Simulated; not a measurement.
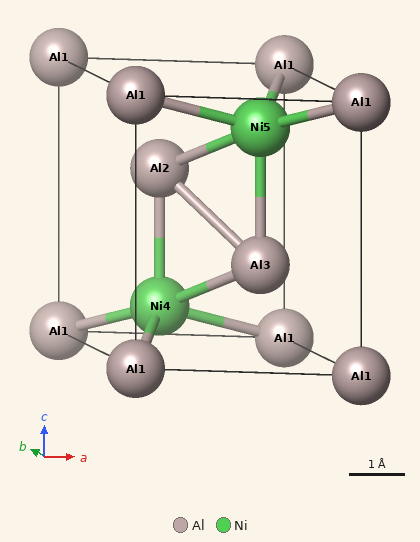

*The starting structure (ball-and-stick view of the cell of the calculation, seen slightly off an axis; atoms are numbered from 1 in the order of the input).*

## Geometry relaxation, with input and output: Al3Ni2 (part 1 of 2)

Al3Ni2 (P-3m1, 5 atoms in the cell), computed with DFT, PBE, plane waves, PAW, no spin polarisation.

The structure derives from a Materials Project entry. Figures and captions count atoms from 1; the log counts them from 0 in places.

### Input file
```yaml
crystal:
  lattice:
    - [4.1762090916, 0.0, 0.0]
    - [-2.0881045458, 3.6167031648, 0.0]
    - [0.0, 0.0, 5.056519681]
  atoms:
    - { symbol: Al, position: [0.0, 0.0, 0.0] }
    - { symbol: Al, position: [0.3333333333, 0.6666666667, 0.6487200032] }
    - { symbol: Al, position: [0.6666666667, 0.3333333333, 0.3512799968] }
    - { symbol: Ni, position: [0.3333333333, 0.6666666667, 0.1457405078] }
    - { symbol: Ni, position: [0.6666666667, 0.3333333333, 0.8542594922] }
basis:
  ecutwfc: 420
kpoints:
  mp_grid: { grid: [12, 12, 8], shift: [0.5, 0.5, 0.5] }
hamiltonian:
  xc: pbe
scf:
  occupations: { method: gaussian, width: 0.1 }
output:
  forces: true
  eigenvalues: true
  stress: true
relax:
  adjacent_minimum: "off"
  f_tol: 0.01
  max_steps: 30
  cell: { stress_tol: 0.1, fix: [volume] }
```

Run on 1 thread of Arm Neoverse V1, 24 GiB of memory available, shared host.

Run as:
```bash
dft run input.yaml --threads 1 --pin off --max-ram 2560MiB --backend cpu --events-out ev --progress --plain --runs-dir out
```

### Log
```
Warning: crystal.symmetry: narrowed to the stabiliser of the k-point mesh — unitary ops 12 → 4; excluded 8 operations that carry a point of the 12×12×8 mesh (shift [0.5, 0.5, 0.5]) off the mesh (the run samples exactly the mesh kpoints.mp_grid names, as under crystal.symmetry.detect: false, and its converged state has the mesh's symmetry, not the crystal's; ε∞, the Born charges and the force constants of a linear response (`dielectric:` by the response, `phonons.method: dfpt`) are averaged over those of the crystal's operations that the state keeps within a tolerance, where `mesh_tensors`, `unaveraged_element` or `gamma_mean_max_change_ev_ang2` stands beside them; a row that `dielectric.field_direction` solves alone is averaged likewise, with nothing beside; a Γ-centred mesh of equal divisions is mapped onto itself by every operation and keeps the whole group, as does a half-shifted one under kpoints.further_shifts: images)
Engine: dft, aarch64-unknown-linux-gnu
Pseudopotentials: kind: paw
Pseudopotential: Al, paw, valence charge 3, recommended cutoff 420 eV (normal), Al.paw
Pseudopotential: Ni, paw, valence charge 18, recommended cutoff 420 eV (normal), Ni.paw
Functional definition: PBE
  parameter kappa = 0.804
  parameter beta = 0.06672455060314922
  exchange = pbe_x(kappa = kappa, mu = beta*pi^2/3)
  correlation = pbe_c(beta = beta)
Crystal: 5 atoms, lattice volume = 76.374 Å³
Basis set: ecut = 420 eV, 1475 PW (Γ), exchange–correlation on 60×60×72 points (8 copies of the dense FFT grid, shifted against one another)
Bands: 28, of which v1, the nominal top of the filled ones, is band 23 counted from 1 (22 counted from 0)
Symmetry: 4 space group operations
k-points: 312 of 1152
Non-local potential: Al, projectors of the file, l = 0: 2, l = 1: 2, l = 2: 1
Non-local potential: Ni, projectors of the file, l = 0: 3, l = 1: 2, l = 2: 3, l = 3: 1
PAW form: soft (Blöchl's): semilocal exchange-correlation on the pseudo side does not see the compensation charge
PAW one-centre angular grid: Al, 110 points (default); XC on 64 Gauss nodes
PAW one-centre angular grid: Ni, 590 points (default); XC on 64 Gauss nodes
Initial density: superposition of atomic densities (neutral atoms: chi_scale 0, normalization atom), corrected by the library's trained network
Initial wavefunctions: pseudopotential atomic-orbital guess
Functional: x = pbe(κ = 0.804, μ = 0.2195149727645171), c = pbe(β = 0.06672455060314922)
SCF iter   1: F=—  HF=-13294.768776 eV  |F-HF|=—  |Δ(HF+E_count)|=         —  Δρ=3.53e-3  dr2=5.84e-3  ethr=1.77e-3  ⟨swp⟩=6.2  Hψ=39248  notcnv=0
preconditioner: auto → Kerker (q_TF=auto, 2.498 Å⁻¹)  [metal: Δε(μ)=0.003 eV  Ē_g=6.017 eV  σ=0.100 eV  W_gap=0.01  n_scr=22 (ndim 8)  ℏωp=22.9 eV  f_vac=0.001  D(μ)=1.73/eV (n_scr^D=8)]
SCF iter   2: F=—  HF=-13294.768410 eV  |F-HF|=—  |Δ(HF+E_count)|=   3.66e-4  Δρ=9.94e-4  dr2=3.98e-4  ethr=1.30e-5  ⟨swp⟩=2.0  Hψ=15934  notcnv=0
SCF iter   3: F=—  HF=-13294.768457 eV  |F-HF|=—  |Δ(HF+E_count)|=   4.66e-5  Δρ=5.07e-4  dr2=1.60e-4  ethr=8.85e-7  ⟨swp⟩=2.3  Hψ=13075  notcnv=0
SCF iter   4: F=—  HF=-13294.768458 eV  |F-HF|=—  |Δ(HF+E_count)|=   1.71e-6  Δρ=8.24e-5  dr2=9.17e-6  ethr=3.55e-7  ⟨swp⟩=2.7  Hψ=12616  notcnv=0
SCF iter   5: F=—  HF=-13294.768441 eV  |F-HF|=—  |Δ(HF+E_count)|=   1.72e-5  Δρ=4.15e-5  dr2=1.43e-6  ethr=2.04e-8  ⟨swp⟩=2.0  Hψ=12598  notcnv=0
SCF iter   6: F=-13294.768441 eV  HF=-13294.768441 eV  |F-HF|=1.02e-8  |Δ(HF+E_count)|=   1.64e-7  Δρ=7.90e-6  dr2=6.30e-8  ethr=2.22e-10  ⟨swp⟩=6.9  Hψ=42228  notcnv=0
SCF 1 converged in 6 iterations: F = -13294.768441 eV  dr2 = 6.30e-8
  greatest PAW one-centre occupation: 1.000 electrons in one spin orbital (limit 2), on the Ni atom at site 4 (counted from 0), in its partial waves of l = 1
relax step   1: F+E_penalty+E_count = -13294.76844103 eV  Δ(F+E_penalty+E_count) = +0.000e0 eV  max|allowed force component| = 3.677e-2 eV/Å  Δτ_max = 0.0000 Å  P = -10.226 GPa  Ω = 76.374 Å³  fix = [volume]  reactions: volume -10.226 GPa  (6 SCF iters, dr2 threshold 1.00e-7 eV, accepted)
Initial density: handed on by an earlier stage of this run
Initial wavefunctions: those handed on with the density
iter 1 solved again at ethr=1.08e-7 eV; its pass at ethr=3.10e-3 eV (dr2=4.86e-5 eV) is discarded
SCF iter   1: F=—  HF=-13294.768635 eV  |F-HF|=—  |Δ(HF+E_count)|=         —  Δρ=1.67e-4  dr2=4.93e-5  ethr=1.08e-7  ⟨swp⟩=2.0  Hψ=42102  notcnv=0
preconditioner: auto → Kerker (q_TF=auto, 2.498 Å⁻¹)  [metal: Δε(μ)=0.018 eV  Ē_g=6.012 eV  σ=0.100 eV  W_gap=0.10  n_scr=22 (ndim 8)  ℏωp=22.9 eV  f_vac=0.001  D(μ)=1.71/eV (n_scr^D=8)]
SCF iter   2: F=—  HF=-13294.768609 eV  |F-HF|=—  |Δ(HF+E_count)|=   2.67e-5  Δρ=8.95e-5  dr2=1.84e-5  ethr=1.08e-7  ⟨swp⟩=1.0  Hψ=8736  notcnv=0
SCF iter   3: F=—  HF=-13294.768604 eV  |F-HF|=—  |Δ(HF+E_count)|=   4.66e-6  Δρ=3.20e-5  dr2=1.12e-6  ethr=4.10e-8  ⟨swp⟩=2.0  Hψ=12540  notcnv=0
iter 4 did not close the SCF: its close was put off for the readings that it lacked (scf_convergence_deferred on its scf_iter line)
SCF iter   4: F=-13294.768604 eV  HF=-13294.768604 eV  |F-HF|=5.42e-8  |Δ(HF+E_count)|=   1.92e-7  Δρ=9.68e-6  dr2=7.85e-8  ethr=2.49e-9  ⟨swp⟩=2.6  Hψ=12475  notcnv=0
iter 5 did not close the SCF: its close was put off for the readings that it lacked (scf_convergence_deferred on its scf_iter line)
SCF iter   5: F=-13294.768604 eV  HF=-13294.768604 eV  |F-HF|=1.13e-9  |Δ(HF+E_count)|=   2.30e-8  Δρ=1.98e-6  dr2=4.26e-9  ethr=1.74e-10  ⟨swp⟩=2.1  Hψ=13170  notcnv=0
SCF iter   6: F=-13294.768604 eV  HF=-13294.768604 eV  |F-HF|=6.60e-10  |Δ(HF+E_count)|=  4.53e-10  Δρ=9.38e-7  dr2=1.32e-9  ethr=9.47e-12  ⟨swp⟩=1.5  Hψ=25871  notcnv=0
SCF 2 converged in 6 iterations: F = -13294.768604 eV  dr2 = 1.32e-9
relax step   2: F+E_penalty+E_count = -13294.76860386 eV  Δ(F+E_penalty+E_count) = -1.628e-4 eV  max|allowed force component| = 1.784e-2 eV/Å  Δτ_max = 0.0022 Å  P = -10.210 GPa  Ω = 76.374 Å³  energy of the carried Pulay correction = +1.192e-16 eV  fix = [volume]  reactions: volume -10.210 GPa  (6 SCF iters, dr2 threshold 8.45e-8 eV, accepted)
iter 1 solved again at ethr=2.24e-7 eV; its pass at ethr=3.10e-3 eV (dr2=1.01e-4 eV) is discarded
SCF iter   1: F=—  HF=-13294.768708 eV  |F-HF|=—  |Δ(HF+E_count)|=         —  Δρ=2.20e-4  dr2=1.01e-4  ethr=2.24e-7  ⟨swp⟩=2.4  Hψ=42128  notcnv=0
preconditioner: auto → Kerker (q_TF=auto, 2.498 Å⁻¹)  [metal: Δε(μ)=0.018 eV  Ē_g=6.014 eV  σ=0.100 eV  W_gap=0.10  n_scr=22 (ndim 8)  ℏωp=22.9 eV  f_vac=0.001  D(μ)=1.71/eV (n_scr^D=8)]
SCF iter   2: F=—  HF=-13294.768696 eV  |F-HF|=—  |Δ(HF+E_count)|=   1.27e-5  Δρ=1.25e-4  dr2=4.01e-5  ethr=2.24e-7  ⟨swp⟩=1.0  Hψ=8736  notcnv=0
SCF iter   3: F=—  HF=-13294.768664 eV  |F-HF|=—  |Δ(HF+E_count)|=   3.13e-5  Δρ=2.98e-5  dr2=1.24e-6  ethr=8.91e-8  ⟨swp⟩=2.0  Hψ=12690  notcnv=0
SCF iter   4: F=—  HF=-13294.768661 eV  |F-HF|=—  |Δ(HF+E_count)|=   3.67e-6  Δρ=1.94e-5  dr2=1.97e-7  ethr=2.77e-9  ⟨swp⟩=2.2  Hψ=12730  notcnv=0
iter 5 did not close the SCF: its close was put off for the readings that it lacked (scf_convergence_deferred on its scf_iter line)
SCF iter   5: F=-13294.768661 eV  HF=-13294.768661 eV  |F-HF|=3.13e-9  |Δ(HF+E_count)|=   3.53e-8  Δρ=3.75e-6  dr2=1.48e-8  ethr=4.38e-10  ⟨swp⟩=2.1  Hψ=12218  notcnv=0
SCF iter   6: F=-13294.768661 eV  HF=-13294.768661 eV  |F-HF|=1.22e-9  |Δ(HF+E_count)|=  4.82e-10  Δρ=1.43e-6  dr2=3.50e-9  ethr=3.30e-11  ⟨swp⟩=2.5  Hψ=32445  notcnv=0
SCF 3 converged in 6 iterations: F = -13294.768661 eV  dr2 = 3.50e-9
relax step   3: F+E_penalty+E_count = -13294.76866076 eV  Δ(F+E_penalty+E_count) = -5.690e-5 eV  max|allowed force component| = 1.040e-3 eV/Å  Δτ_max = 0.0018 Å  P = -10.194 GPa  Ω = 76.374 Å³  energy of the carried Pulay correction = +1.073e-15 eV  fix = [volume]  reactions: volume -10.194 GPa  (6 SCF iters, dr2 threshold 1.99e-8 eV, accepted)
Initial wavefunctions: pseudopotential atomic-orbital guess (no wavefunctions were taken with the density)
iter 1 solved again at ethr=6.02e-7 eV; its pass at ethr=3.10e-3 eV (dr2=2.71e-4 eV) is discarded
SCF iter   1: F=—  HF=-13294.768681 eV  |F-HF|=—  |Δ(HF+E_count)|=         —  Δρ=2.41e-6  dr2=5.14e-9  ethr=6.02e-7  ⟨swp⟩=2.8  Hψ=58254  notcnv=0
eigensolver tolerance schedule: the retry pair's looser diagonalisation over-reported the residual by 52773.68 of it (diagonalisation noise at an unbounded share of the residual, at the tolerance the schedule requests for it); recorded, not acted on — ethr = c·dr2/N_el stays at c = 1.0e-1
preconditioner: auto → Kerker (q_TF=auto, 2.498 Å⁻¹)  [metal: Δε(μ)=0.018 eV  Ē_g=6.013 eV  σ=0.100 eV  W_gap=0.10  n_scr=22 (ndim 8)  ℏωp=22.9 eV  f_vac=0.001  D(μ)=1.71/eV (n_scr^D=8)]
SCF iter   2: F=—  HF=-13294.768659 eV  |F-HF|=—  |Δ(HF+E_count)|=   2.21e-5  Δρ=1.33e-6  dr2=2.44e-9  ethr=1.14e-11  ⟨swp⟩=3.1  Hψ=22720  notcnv=0
SCF iter   3: F=—  HF=-13294.768659 eV  |F-HF|=—  |Δ(HF+E_count)|=  2.91e-10  Δρ=8.61e-7  dr2=1.29e-9  ethr=5.43e-12  ⟨swp⟩=1.0  Hψ=8736  notcnv=0
iter 4 did not close the SCF: its close was put off for the readings that it lacked (scf_convergence_deferred on its scf_iter line)
SCF iter   4: F=-13294.768659 eV  HF=-13294.768659 eV  |F-HF|=2.73e-11  |Δ(HF+E_count)|=  1.53e-10  Δρ=3.39e-7  dr2=6.11e-11  ethr=2.86e-12  ⟨swp⟩=2.1  Hψ=13136  notcnv=0
iter 5 did not close the SCF: its close was put off for the readings that it lacked (scf_convergence_deferred on its scf_iter line)
SCF iter   5: F=-13294.768659 eV  HF=-13294.768659 eV  |F-HF|=9.09e-12  |Δ(HF+E_count)|=  3.64e-11  Δρ=2.40e-7  dr2=3.46e-11  ethr=1.00e-12  ⟨swp⟩=1.0  Hψ=8736  notcnv=0
iter 6 did not close the SCF: its close was put off for the readings that it lacked (scf_convergence_deferred on its scf_iter line)
SCF iter   6: F=-13294.768659 eV  HF=-13294.768659 eV  |F-HF|=5.46e-12  |Δ(HF+E_count)|=  1.82e-12  Δρ=1.39e-7  dr2=1.21e-11  ethr=1.00e-12  ⟨swp⟩=1.0  Hψ=8736  notcnv=0
iter 7 did not close the SCF: its close was put off for the readings that it lacked (scf_convergence_deferred on its scf_iter line)
SCF iter   7: F=-13294.768659 eV  HF=-13294.768659 eV  |F-HF|=0.00e0  |Δ(HF+E_count)|=  1.82e-12  Δρ=7.97e-8  dr2=4.44e-12  ethr=1.00e-12  ⟨swp⟩=1.0  Hψ=8736  notcnv=0
SCF iter   8: F=-13294.768659 eV  HF=-13294.768659 eV  |F-HF|=5.46e-12  |Δ(HF+E_count)|=  5.46e-12  Δρ=4.90e-8  dr2=1.66e-12  ethr=1.00e-12  ⟨swp⟩=1.7  Hψ=19838  notcnv=0
SCF 4 converged in 8 iterations: F = -13294.768659 eV  dr2 = 1.66e-12
relax step   4: F+E_penalty+E_count = -13294.76865882 eV  Δ(F+E_penalty+E_count) = +1.943e-6 eV  max|allowed force component| = 1.011e-3 eV/Å  Δτ_max = 0.0000 Å  P = -10.194 GPa  Ω = 76.374 Å³  fix = [volume]  reactions: volume -10.194 GPa  stress off target by 3.05e-3 GPa on what of the cell is left free  SCF on the basis re-selected at this cell (its energy is not comparable with the rows above)  (8 SCF iters)
```

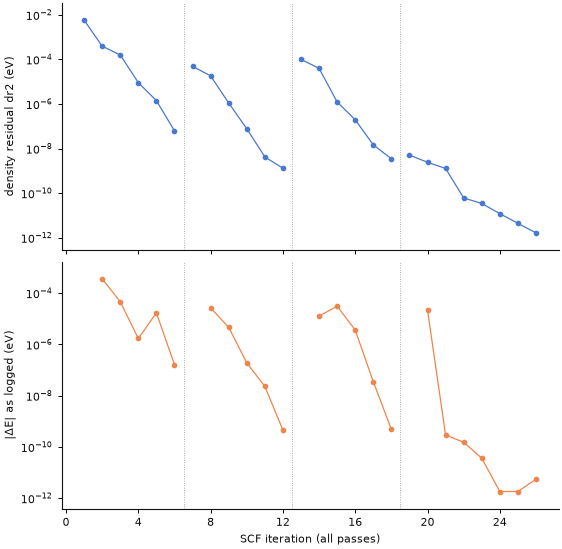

*Convergence of the self-consistent field: density residual dr2 and size of the energy change against the SCF iteration. The dotted lines part the SCF passes of the relaxation: geometry steps, rejected trials and re-solves on a re-selected basis.*

The passes take 6, 6, 6 and 8 iterations.

Run time: the run behind this (5 atoms in its input) needed 2.6 min (wall time) on one thread of Arm Neoverse V1. The machine was shared, so the time is rough. The program was a development build.
